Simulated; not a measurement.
# How the atoms sit in KAgF₄

KAgF₄, tetragonal, space group I4/mcm (No. 140); a = 5.901 Å and c = 11.525 Å. The picture shows the structure after relaxing cell and atoms with PBEsol.

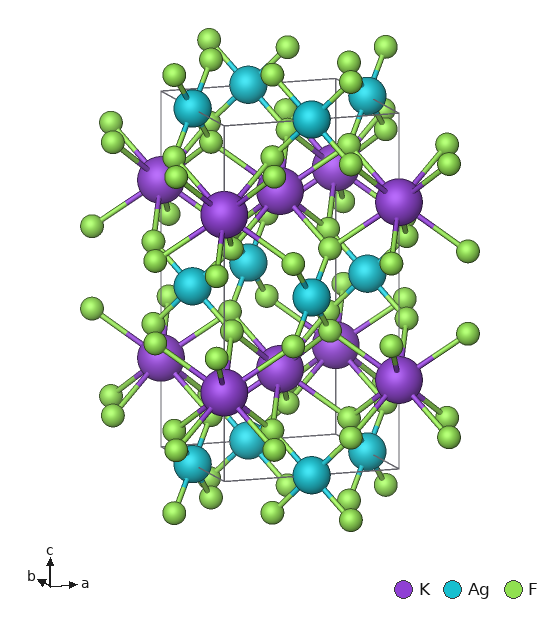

Thin lines mark the conventional cell. Atoms beyond the cell are drawn where they complete the neighbours of those inside.

**By how many F atoms is K surrounded, and in which shape?** Eight F, at the corners of a square antiprism, 2.69 Å away.

**By how many F atoms is Ag surrounded, and in which shape?** Four F, in a flat square, 1.92 Å away.

**And seen from F: to which atoms is it bound?** To one Ag and two K.

The run says nothing on whether this crystal structure is the stable one.

The run (cell relaxation, PBEsol, KAgF4, 12 atoms, k-mesh 7×7×7, cutoff 420 eV) took 4.7 min on 1 thread of Arm Neoverse V1, shared host.
